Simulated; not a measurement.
# Si₀.₂₅Ge₀.₇₅: bonds in an alloy

A diamond-type alloy, Si₀.₂₅Ge₀.₇₅, in a cell of 64 atoms, relaxed to a mean lattice constant of 5.676 Å. Computed with PBE (a plane-wave cutoff of 420 eV and 2 × 2 × 2 k-points). The mixed sites were filled with the most evenly mixed of several hundred random fillings, and cell and atoms were relaxed.

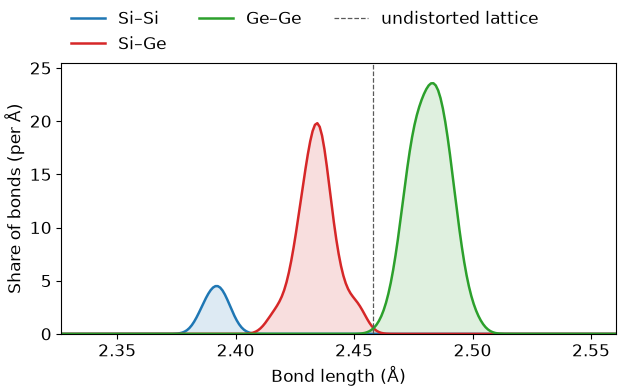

Si–Si bonds average 2.392 Å, Si–Ge bonds 2.434 Å and Ge–Ge bonds 2.482 Å. On the undistorted lattice of this size all of them would measure 2.458 Å (dashed). Diffraction measures that mean lattice, while each kind of bond stays nearer to its own length. The curves are smoothed by 0.004 Å.

Run time: 3.8 min on 8 threads of Intel Xeon at 2.70GHz, shared host (cell relaxation, PBE, SiGe3, 64 atoms, k-mesh 2×2×2, cutoff 420 eV).
